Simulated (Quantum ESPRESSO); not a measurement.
# Zone-centre vibrations of RbCl

RbCl in the cubic space group Fm3̄m, a = 6.378 Å. The modes were computed with LDA in Quantum ESPRESSO (a plane-wave cutoff of 762 eV and 6 × 6 × 6 k-points), at the computed lattice constants. Each line is drawn with a width of 4 cm⁻¹, chosen for the plot; the lines are those of transverse modes, and the longitudinal ones of polar modes lie higher.

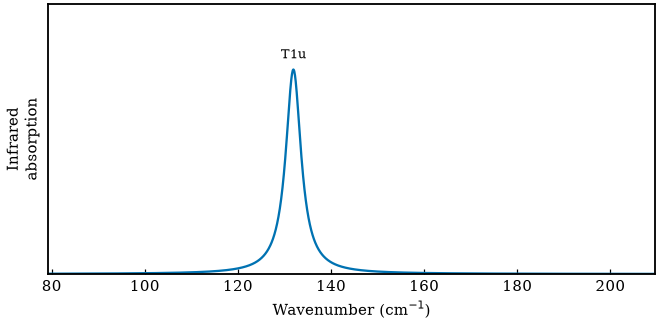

With two atoms in the primitive cell there are 3 optical modes. The two transverse ones lie at 131.9 cm⁻¹; the longitudinal one is lifted by its electric field.

Measured cost of this study's runs, whether or not they are used above (LDA, RbCl, 2 atoms, k-mesh 6×6×6, cutoff 56 Ry), on shared hosts:

| program | run | hardware | wall time |
| --- | --- | --- | --- |
| Quantum ESPRESSO's pw.x | SCF | 4 MPI ranks of Intel Xeon at 2.50GHz (Skylake/Cascade Lake) | 29 s |
| Quantum ESPRESSO's ph.x | phonons by linear response | 4 MPI ranks of Intel Xeon at 2.50GHz (Skylake/Cascade Lake) | 3.9 min |
| Quantum ESPRESSO's dynmat.x | zone-centre modes, IR and Raman | 1 thread of Intel Xeon at 2.50GHz (Skylake/Cascade Lake) | 0.84 s |

Each time is that of one step. Some steps read the files of earlier runs, which need not all be listed here.

[This study's Quantum ESPRESSO runs used version 7.5.]
